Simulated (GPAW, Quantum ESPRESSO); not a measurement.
## Zn K-edge XANES of Zn (Zinc, P6_3/mmc)

Do two independent programs agree on the Zn K edge of Zn (Zinc, P6_3/mmc)? The same cell and functional are run with XSpectra and with GPAW.

Program: Quantum ESPRESSO 7.5. Level of theory: core-hole supercells, plane-wave PAW PBE (first program; GPAW 26.7.0 follows as the second). Results are calculated unless marked as measured.

An experiment to compare with: “High-accuracy transmission and fluorescence XAFS of zinc at 10 K, 50 K, 100 K and 150 K using the hybrid technique” (2023, pmc:9814049). X-ray absorption fine structure of zinc metal foils was measured at the Zn K-edge between 10 K and 150 K, simultaneously in transmission and fluorescence, with detailed correction of systematic errors. Interatomic distances, axial ratios and Debye-Waller factors were extracted from the spectra and compared with diffraction results. It reports Zn K-edge features by XANES on zinc metal, earlier measurement; the values are set beside the results at the end.

The database entry behind the starting cell differs from later determinations by our own check (about 0.3 % long), so it need not match the best structure at ambient conditions.

### Step 1. Set-up

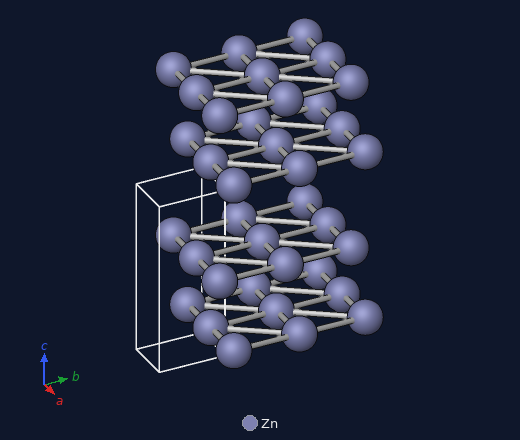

The cell as given, slightly off an axis (zinc blue). 3×3×2 cells are drawn.

### Step 2. Ground state of the crystal (Quantum ESPRESSO)

A plain self-consistent run shows whether there is a gap, which decides the set-up of the core-hole run.

The PAW data sets are made with ld1.x, with reconstruction data.

scf.in reads:

```
&control
   calculation='scf', prefix='x', pseudo_dir='../pp', outdir='tmp', tprnfor=.true.
/
&system
   ibrav=0, nat=2, ntyp=2, nbnd=16
   ecutwfc=62, ecutrho=400
   occupations='smearing', smearing='mv', degauss=0.015
/
&electrons
   conv_thr=2.0e-08, electron_maxstep=120
   mixing_beta=0.5
/
ATOMIC_SPECIES
Zn3 1.0 Zn.pbe-dn-kjpaw.UPF
Zn 1.0 Zn.pbe-dn-kjpaw.UPF
CELL_PARAMETERS angstrom
  2.67000000 0.00000000 0.00000000
  -1.33500000 2.31228783 0.00000000
  0.00000000 0.00000000 4.96600000
ATOMIC_POSITIONS crystal
Zn3  0.66666667 0.33333333 0.75000000
Zn   0.33333333 0.66666667 0.25000000
K_POINTS automatic
11 11 6 0 0 0
```

Launch:

```
$ OMP_NUM_THREADS=1 mpirun --oversubscribe --bind-to none -np 4 pw.x -nk 4 -in scf.in > scf.out
```

Output:

```text
     [... banner and references ...]
using ibrav=0 with symmetry is DISCOURAGED, use correct ibrav instead

     G-vector sticks info
     --------------------

     Using Slab Decomposition

     bravais-lattice index     =            0
     lattice parameter (alat)  =       5.0456  a.u.
     unit-cell volume          =     206.8981 (a.u.)^3
     number of atoms/cell      =            2
     number of atomic types    =            2
     number of electrons       =        24.00
     number of Kohn-Sham states=           16
     kinetic-energy cutoff     =      62.0000  Ry
     charge density cutoff     =     400.0000  Ry
     scf convergence threshold =      2.0E-08
     mixing beta               =       0.5000
     number of iterations used =            8  plain     mixing
     Exchange-correlation= SLA  PW   PBX  PBC
                           (   1   4   3   4   0   0   0)

     celldm(1)=   5.045569  celldm(2)=   0.000000  celldm(3)=   0.000000
     celldm(4)=   0.000000  celldm(5)=   0.000000  celldm(6)=   0.000000

     crystal axes: (cart. coord. in units of alat)
               a(1) = (   1.000000   0.000000   0.000000 )
               a(2) = (  -0.500000   0.866025   0.000000 )
               a(3) = (   0.000000   0.000000   1.859925 )

     reciprocal axes: (cart. coord. in units 2 pi/alat)
               b(1) = (  1.000000  0.577350 -0.000000 )
               b(2) = (  0.000000  1.154701  0.000000 )
               b(3) = (  0.000000 -0.000000  0.537656 )

     PseudoPot. #1 for Zn:     Pseudo is Projector augmented-wave + core cor, Zval = 12.0

     PseudoPot. #2 for Zn:     Pseudo is Projector augmented-wave + core cor, Zval = 12.0

     atomic species   valence    mass     pseudopotential
     Zn3              12.00     1.00000     Zn( 1.00)
     Zn               12.00     1.00000     Zn( 1.00)

     12 Sym. Ops. (no inversion) found ( 6 have fractional translation)

   Cartesian axes

     site n.     atom                  positions (alat units)
         1        Zn3    tau(   1) = (   0.5000000   0.2886751   1.3949438  )
         2        Zn     tau(   2) = (  -0.0000000   0.5773503   0.4649813  )

     number of k points=    64  Marzari-Vanderbilt smearing, width (Ry)=  0.0150
                       cart. coord. in units 2pi/alat
        k(    1) = (   0.0000000   0.0000000   0.0000000), wk =   0.0027548
        k(    2) = (   0.0000000   0.0000000   0.0896093), wk =   0.0055096
        k(    3) = (   0.0000000   0.0000000   0.1792187), wk =   0.0055096
        k(    4) = (   0.0000000   0.0000000  -0.2688280), wk =   0.0027548
        k(    5) = (   0.0000000   0.1049728   0.0000000), wk =   0.0165289
[...]
k(   62) = (   0.2727273   0.5773503   0.0896093), wk =   0.0330579
        k(   63) = (   0.2727273   0.5773503   0.1792187), wk =   0.0330579
        k(   64) = (   0.2727273   0.5773503  -0.2688280), wk =   0.0165289

     Dense  grid:    27797 G-vectors     FFT dimensions: (  36,  36,  60)

     Smooth grid:    13703 G-vectors     FFT dimensions: (  25,  25,  48)

     Initial potential from superposition of free atoms

     starting charge      23.9926, renormalised to      24.0000
     Starting wfcs are   18 randomized atomic wfcs
     Checking if some PAW data can be deallocated...

     per-process dynamical memory:    45.8 Mb

     Self-consistent Calculation

     iteration #  1     ecut=    62.00 Ry     beta= 0.50
     Davidson diagonalization with overlap
     ethr =  1.00E-02,  avg # of iterations =  3.2

     Threshold (ethr) on eigenvalues was too large:
     Diagonalizing with lowered threshold

     Davidson diagonalization with overlap
     ethr =  2.32E-05,  avg # of iterations =  6.3

     total energy              =    -487.44480356 Ry
     estimated scf accuracy    <       0.00522565 Ry

     iteration #  2     ecut=    62.00 Ry     beta= 0.50
     Davidson diagonalization with overlap
     ethr =  2.18E-05,  avg # of iterations =  2.0

     total energy              =    -487.44555689 Ry
     estimated scf accuracy    <       0.00148981 Ry

     iteration #  3     ecut=    62.00 Ry     beta= 0.50
     Davidson diagonalization with overlap
     ethr =  6.21E-06,  avg # of iterations =  1.6

     total energy              =    -487.44579121 Ry
     estimated scf accuracy    <       0.00029225 Ry

     iteration #  4     ecut=    62.00 Ry     beta= 0.50
     Davidson diagonalization with overlap
     ethr =  1.22E-06,  avg # of iterations =  2.0

     total energy              =    -487.44581739 Ry
     estimated scf accuracy    <       0.00000456 Ry

     iteration #  5     ecut=    62.00 Ry     beta= 0.50
     Davidson diagonalization with overlap
     ethr =  1.90E-08,  avg # of iterations =  4.2

     total energy              =    -487.44582003 Ry
     estimated scf accuracy    <       0.00000079 Ry

     iteration #  6     ecut=    62.00 Ry     beta= 0.50
     Davidson diagonalization with overlap
     ethr =  3.30E-09,  avg # of iterations =  2.0

     total energy              =    -487.44582017 Ry
     estimated scf accuracy    <       0.00000023 Ry

     iteration #  7     ecut=    62.00 Ry     beta= 0.50
     Davidson diagonalization with overlap
     ethr =  9.60E-10,  avg # of iterations =  1.9

     End of self-consistent calculation

          k = 0.0000 0.0000 0.0000 (  1727 PWs)   bands (ev):

     0.6254   2.4504   3.1526   3.3881   3.3881   3.4374   3.4374   3.7614
     3.7614   3.9660   3.9660   7.3644   7.9240  24.4116  28.2694  28.2696

          k = 0.0000 0.0000 0.0896 (  1709 PWs)   bands (ev):

     0.7913   2.4300   3.1567   3.3863   3.3863   3.4302   3.4302   3.7803
     3.7803   3.9565   3.9565   5.6987   9.9572  22.0251  28.4343  28.4344

          k = 0.0000 0.0000 0.1792 (  1710 PWs)   bands (ev):

     1.2626   2.3111   3.1986   3.3861   3.3861   3.4127   3.4127   3.8270
[...]
k = 0.0000 0.0000-0.2688 (  1704 PWs)   bands (ev):

[...]
k = 0.0000 0.1050 0.0000 (  1713 PWs)   bands (ev):

[...]
k = 0.0000 0.1050 0.0896 (  1712 PWs)   bands (ev):

[...]
k = 0.0000 0.1050-0.2688 (  1710 PWs)   bands (ev):

[...]
k = 0.0000 0.2099-0.2688 (  1722 PWs)   bands (ev):

[...]
k = 0.0000 0.3149-0.2688 (  1698 PWs)   bands (ev):

[...]
k = 0.0000 0.4199-0.2688 (  1712 PWs)   bands (ev):

[...]
k = 0.1818 0.5249-0.2688 (  1706 PWs)   bands (ev):

[...]
k = 0.2727 0.4724-0.2688 (  1712 PWs)   bands (ev):

[...]
k = 0.2727 0.5774 0.0000 (  1680 PWs)   bands (ev):

[...]
k = 0.2727 0.5774 0.0896 (  1691 PWs)   bands (ev):

[...]
k = 0.2727 0.5774 0.1792 (  1701 PWs)   bands (ev):

[...]
3.9187   3.9668  10.8220  10.8482  12.8915  13.1173  13.7149  15.6030

          k = 0.2727 0.5774-0.2688 (  1698 PWs)   bands (ev):

     3.0788   3.0789   3.2159   3.2159   3.4253   3.4253   3.6466   3.6466
     3.9621   3.9621  11.2753  11.2753  12.2783  12.2784  14.4731  14.4732

     the Fermi energy is    10.8589 ev

!    total energy              =    -487.44582019 Ry
     total all-electron energy =     -7184.239856 Ry
     estimated scf accuracy    <       0.00000001 Ry
     smearing contrib. (-TS)   =       0.00001544 Ry
     internal energy E=F+TS    =    -487.44583563 Ry

     The total energy is F=E-TS. E is the sum of the following terms:
     one-electron contribution =    -117.27479097 Ry
     hartree contribution      =      91.76894594 Ry
     xc contribution           =     -94.35667653 Ry
     ewald contribution        =    -176.71261577 Ry
     one-center paw contrib.   =    -190.87069831 Ry

     convergence has been achieved in   7 iterations

     Forces acting on atoms (cartesian axes, Ry/au):

     atom    1 type  1   force =     0.00000000    0.00000000    0.00000000
     atom    2 type  2   force =     0.00000000    0.00000000    0.00000000

     Total force =     0.000000     Total SCF correction =     0.000000

     XML data file, charge density, pseudopotentials, collected wavefunctions

=------------------------------------------------------------------------------=
   JOB DONE.
=------------------------------------------------------------------------------=
```

The job ended after 5.8 s (4 MPI ranks of Arm Neoverse V2, shared host; peak memory 0.09 GiB).

Absorbing atoms carry a label of their own (element plus a letter or digit), as the spectrum program needs them as separate species.

The mesh shows no gap, so the system is treated as a metal and the core electron is put at the Fermi level (neutral cell).

### Step 3. Spectrum without a core hole, Zn atom 1 (Quantum ESPRESSO)

This cheap baseline ignores the attraction of the hole: it shows the absorber's empty states as they are in the ground state.

The absorber has 6 Zn at 2.67 Å and 6 Zn at 2.92 Å (anticuboctahedral, as in hcp, site symmetry -6m2).

xspectra.in reads:

```
&input_xspectra
   calculation='xanes_dipole', edge='K'
   prefix='x', outdir='tmp', xiabs=1, xe0=10.8589
   xonly_plot=.false., x_save_file='xanes.sav'
   xniter=3000, xcheck_conv=20, xerror=0.005
   xcoordcrys=.false., xepsilon(1)=1, xepsilon(2)=0, xepsilon(3)=0
/
&plot
   xnepoint=199, xemin=-10, xemax=45, terminator=.true., cut_occ_states=.true.
   xgamma=0.83
/
&pseudos
   filecore='../Zn.wfc'
/
&cut_occ
   cut_desmooth=0.1, cut_stepl=0.05, cut_stepu=0.05, cut_ierror=1e-5
/
10 10 5 0 0 0
```

Launch:

```
$ OMP_NUM_THREADS=1 mpirun --oversubscribe --bind-to none -np 4 xspectra.x -nk 4 -in xspectra.in > xspectra.out
```

Output:

```text
     [... banner and references ...]
Reading input_file

     calculation: xanes_dipole

     xepsilon  [cartesian coordinates]:   1.000000   0.000000   0.000000

     xonly_plot: FALSE
        => complete calculation: Lanczos + spectrum plot

     filecore (core-wavefunction file): ../Zn.wfc

     main plot parameters:
        cut_occ_states: TRUE
        gamma_mode:  constant
        -> using xgamma [eV]:  0.83
        xemin [eV]: -10.00
        xemax [eV]:  45.00
        xnepoint:  199
        xe0 [eV]:  10.858900 (energy zero read in input file)

[...]
Results of STEP 1 successfully written in x_save_file
     x_save_file name:
     ->  xanes.sav
     x_save_file version:  2

     ... End STEP 1 ...

     ... Begin STEP 2 ...

     The spectrum is calculated using the following parameters:
        xe0 [eV]:   10.8589
        the occupied states are elimintate from the spectrum
        xemin [eV]: -10.00
        xemax [eV]:  45.00
        xnepoint:  199
        constant broadening parameter [eV]:    0.830
        Core level energy [eV]:  -9659.
         (from electron binding energy of neutral atoms in X-ray data booklet)

     Cross-section successfully written in xanes.dat

     ... End STEP 2 ...

                                END JOB XSpectra
```

Run time: 35 s. Hardware: 4 MPI ranks; peak memory 0.08 GiB; 2.3 min of CPU time.

The Zn K spectrum, Zn atom 1, no core hole (energy from the energy zero of the input (xe0, at the border of filled and empty states); intensity scaled to a mean of 1 over the first 20 eV; the points at xe0, where the cut of filled states can leave a spike, are interpolated; polarised curves are means over the symmetry-equivalent atoms):

```csv
E (eV),isotropic,ε ⊥ c,ε ∥ c
-2.0,0.08,0.07,0.09
-0.5,0.16,0.15,0.18
1.0,0.39,0.36,0.44
2.5,0.56,0.52,0.63
4.0,0.67,0.62,0.77
5.5,0.78,0.76,0.81
7.0,0.94,0.87,1.07
8.5,1.15,1.09,1.25
10.0,1.35,1.27,1.50
11.5,1.39,1.34,1.49
13.0,1.18,1.25,1.03
14.5,1.11,1.17,0.99
16.0,1.12,1.18,1.01
17.5,1.25,1.34,1.07
19.0,1.22,1.33,1.00
20.5,1.06,1.08,1.02
22.0,1.06,1.07,1.05
23.5,1.00,0.98,1.02
25.0,0.97,0.94,1.04
26.5,1.06,1.05,1.08
28.0,1.09,1.08,1.13
29.5,1.11,1.07,1.19
31.0,1.14,1.12,1.20
```

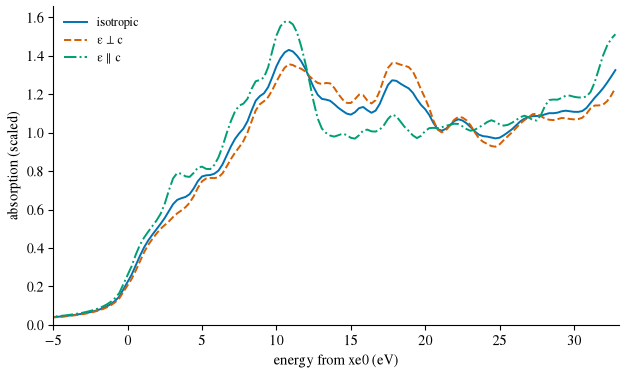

The Zn K edge, Zn atom 1, no core hole: main maxima at 10.8, 15.8 and 17.8 eV.

Main maxima below 30 eV (height): 10.8 eV (1.43), 15.8 eV (1.13), 17.8 eV (1.27) and 22.2 eV (1.07). A K edge sees empty p states on the absorber.

### Step 4. Supercell without a hole, the energy reference (Quantum ESPRESSO)

The photon energy needs a difference of total energies, so the cell and mesh of the coming hole run are first run without a hole.

scf.in reads:

```
&control
   calculation='scf', prefix='x', pseudo_dir='../pp', outdir='tmp', tprnfor=.true.
/
&system
   ibrav=0, nat=14, ntyp=1, nbnd=104
   ecutwfc=62, ecutrho=400
   occupations='smearing', smearing='mv', degauss=0.015
/
&electrons
   conv_thr=1.4e-07, electron_maxstep=120
   mixing_beta=0.5
/
ATOMIC_SPECIES
Zn 1.0 Zn.pbe-dn-kjpaw.UPF
CELL_PARAMETERS angstrom
  2.67000000 0.00000000 -4.96600000
  -4.00500000 -2.31228783 -4.96600000
  1.33500000 6.93686348 0.00000000
ATOMIC_POSITIONS crystal
Zn   0.76190476 0.48809524 0.94047619
Zn   0.33333333 0.91666667 0.08333333
Zn   0.90476190 0.34523810 0.22619048
Zn   0.04761905 0.20238095 0.51190476
Zn   0.47619048 0.77380952 0.36904762
Zn   0.19047619 0.05952381 0.79761905
Zn   0.61904762 0.63095238 0.65476190
Zn   0.80952381 0.94047619 0.20238095
Zn   0.38095238 0.36904762 0.34523810
Zn   0.95238095 0.79761905 0.48809524
Zn   0.09523810 0.65476190 0.77380952
Zn   0.52380952 0.22619048 0.63095238
Zn   0.23809524 0.51190476 0.05952381
Zn   0.66666667 0.08333333 0.91666667
K_POINTS automatic
5 5 4 0 0 0
```

Launch:

```
$ OMP_NUM_THREADS=1 mpirun --oversubscribe --bind-to none -np 4 pw.x -nk 4 -in scf.in > scf.out
```

Output:

```text
     [... banner and references ...]
[banner, memory and clock lines left out]
Found identity + ( -0.4286  0.4286  0.1429) symmetry
     This is a supercell, fractional translations are disabled
     using ibrav=0 with symmetry is DISCOURAGED, use correct ibrav instead

     G-vector sticks info

     bravais-lattice index     =            0
     lattice parameter (alat)  =      10.6548  a.u.
     unit-cell volume          =    1448.2866 (a.u.)^3
[...]
atom    3 type  1   force =    -0.00008956   -0.00011452   -0.00006159
[...]
atom   13 type  1   force =     0.00004107    0.00015241    0.00005496
     atom   14 type  1   force =     0.00006970    0.00013549    0.00004584

     Total force =     0.000629     Total SCF correction =     0.000205
     SCF correction compared to forces is large: reduce conv_thr to get better values

     XML data file, charge density, pseudopotentials, collected wavefunctions
[key lines of the parts left out:]
!    total energy              =   -3412.12639787 Ry
the Fermi energy is    11.0028 ev
convergence has been achieved in   8 iterations
```

The job ended after 7.3 min (4 MPI ranks; peak memory 0.6 GiB).

Reference energy: -684226.017 eV with the cores included.

### Step 5. The atom with a core hole (Quantum ESPRESSO)

The final state has one core electron fewer, so a PAW data set is made for an atom with that hole.

Zn.pbe-dn-kjpaw-1sch.ld1.in reads:

```
&input
   title='Zn', zed=30., rel=1, iswitch=3, dft='PBE',
   config='1s1 2s2 2p6 3s2 3p6 4s2 4p1 3d10'
/
&inputp
   file_pseudopw='Zn.pbe-dn-kjpaw-1sch.UPF', author='',
   lpaw=.true.,
   pseudotype=3,
   lloc=-1,
   rcloc=1.9,
   which_augfun='PSQ',
   rmatch_augfun_nc=.true.,
   nlcc=.true.,
   new_core_ps=.true.,
   rcore=1.0,
   tm=.true.,
   zval=13,
   lgipaw_reconstruction=.true., use_paw_as_gipaw=.true.
/
6
4S  1  0  2.00  0.00  1.08  2.20  0.0
4S  1  0  0.00  6.10  1.08  2.20  0.0
4P  2  1  1.00  0.00  1.08  2.20  0.0
4P  2  1  0.00  6.30  1.08  2.20  0.0
3D  3  2  10.00  0.00  1.08  1.70  0.0
3D  3  2  0.00  -0.80  1.08  1.70  0.0
```

Launch:

```
$ ld1.x < Zn.pbe-dn-kjpaw-1sch.ld1.in > Zn.pbe-dn-kjpaw-1sch.ld1.out
```

Output:

```text
     [... banner and references ...]
PAW data will be used for GIPAW calculation
     --------------------------- All-electron run ----------------------------

     Zn
     scalar relativistic calculation

     atomic number is 30.00
     dft =PBE   lsd =0 sic =0 latt =0  beta=0.20 tr2=1.0E-14
     Exchange-correlation= PBE
                           (   1   4   3   4   0   0   0)
     mesh =1201 r(mesh) =  99.36527 a.u. xmin = -7.00 dx = 0.01250
     1 Ry =  13.60569312 eV, c = 137.03599908

     n l     nl                  e(Ry)          e(Ha)          e(eV)
     1 0     1S 1( 1.00)      -725.9322      -362.9661     -9876.8112
     2 0     2S 1( 2.00)       -90.7856       -45.3928     -1235.2011
     2 1     2P 1( 6.00)       -80.5606       -40.2803     -1096.0828
[...]
3 2     3D 1(10.00)        -1.4367        -0.7184       -19.5474

     final scf error:  3.3E-15 reached in  24 iterations

     Etot =   -2879.255214 Ry,   -1439.627607 Ha,  -39174.262870 eV

     Ekin =    2917.422695 Ry,    1458.711348 Ha,   39693.557899 eV
     Encl =   -7116.929438 Ry,   -3558.464719 Ha,  -96830.757914 eV
     Eh   =    1445.886972 Ry,     722.943486 Ha,   19672.294438 eV
     Exc  =    -125.635444 Ry,     -62.817722 Ha,   -1709.357292 eV

     normalization and overlap integrals

     s(1S/1S) =  1.000000  <r> =   0.0498  <r2> =    0.0033  r(max) =   0.0325
     s(1S/2S) = -0.004489
     s(1S/3S) = -0.001676
     s(1S/4S) = -0.000436
     s(2S/2S) =  1.000000  <r> =   0.2207  <r2> =    0.0575  r(max) =   0.1848
[...]
s(2P/2P) =  1.000000  <r> =   0.1913  <r2> =    0.0448  r(max) =   0.1475
     s(2P/3P) = -0.000806
     s(2P/4P) = -0.000140
     s(3S/3S) =  1.000000  <r> =   0.6600  <r2> =    0.5030  r(max) =   0.5691
[...]
Encl =   -7116.929438 Ry,   -3558.464719 Ha,  -96830.757914 eV
     Eh   =    1445.886972 Ry,     722.943486 Ha,   19672.294438 eV
     Exc  =    -125.635444 Ry,     -62.817722 Ha,   -1709.357292 eV

     normalization and overlap integrals

[...]
s(2S/4S) = -0.000253
     s(2P/2P) =  1.000000  <r> =   0.1913  <r2> =    0.0448  r(max) =   0.1475
     s(2P/3P) = -0.000806
     s(2P/4P) = -0.000140
     s(3S/3S) =  1.000000  <r> =   0.6600  <r2> =    0.5030  r(max) =   0.5691
     s(3S/4S) = -0.000149
     s(3P/3P) =  1.000000  <r> =   0.6807  <r2> =    0.5466  r(max) =   0.5691
     s(3P/4P) = -0.000088
     s(4S/4S) =  1.000000  <r> =   2.3737  <r2> =    6.5601  r(max) =   1.9132
     s(4P/4P) =  1.000000  <r> =   3.4137  <r2> =   14.1146  r(max) =   2.5505
     s(3D/3D) =  1.000000  <r> =   0.8069  <r2> =    0.8543  r(max) =   0.5346

     ------------------------ End of All-electron run ------------------------

     ---------------------- Testing the pseudopotential ----------------------

     Zn
     scalar relativistic calculation

     atomic number is 30.00   valence charge is 13.00
     dft = SLA  PW   PBX  PBC   lsd =0 sic =0 latt =0  beta=0.20 tr2=1.0E-14
     mesh =1201 r(mesh) =  99.36527 xmin = -7.00 dx = 0.01250

     n l     nl             e AE (Ry)        e PS (Ry)    De AE-PS (Ry)
     1 0     4S   1( 2.00)       -0.64329       -0.64329        0.00000
     2 1     4P   1( 1.00)       -0.19259       -0.19259        0.00000
     3 2     3D   1(10.00)       -1.43671       -1.43671        0.00000

     eps = 1.5E-18  iter =  4

     Etot =   -2879.255214 Ry,   -1439.627607 Ha,  -39174.262870 eV
     Etotps =  -252.820603 Ry,    -126.410302 Ha,   -3439.799540 eV

     Ekin =     270.130774 Ry,     135.065387 Ha,    3675.316414 eV
     Encl =    -543.072709 Ry,    -271.536354 Ha,   -7388.880621 eV
     Ehrt =     145.756771 Ry,      72.878385 Ha,    1983.121891 eV
     Ecxc =    -125.635439 Ry,     -62.817719 Ha,   -1709.357225 eV
     (Ecc =     -19.782576 Ry,      -9.891288 Ha,    -269.155657 eV)

     ---------------------- End of pseudopotential test ----------------------
```

Run time: 0.7 s. Hardware: 1 MPI rank; peak memory 0.12 GiB.

Removing the core electron and adding it to the valence shell costs the free atom 9695.0 eV.

[end of part 1 of 4]

[Banner, clock and machine lines of the logs are left out without a mark of their own.]

[Logs are printed without paths, hosts, clocks, repeated set-up lines and the standing remarks that a program may print on its own settings, such as how far it seeks lower states.]

[Hosts, paths, dates, database ids (printed as entryN), source tags and the programs' standing remarks are cut or masked in the printed files.]

[Lists of maxima count a maximum above −3 eV only where it reaches 4 % of the highest in the window and stands out from its surroundings by 2 % of it (1.5 % where it reaches 55 %); shoulders and weaker maxima are passed over, and of the rest the first, up to two pre-edge ones and the few strongest are named.]
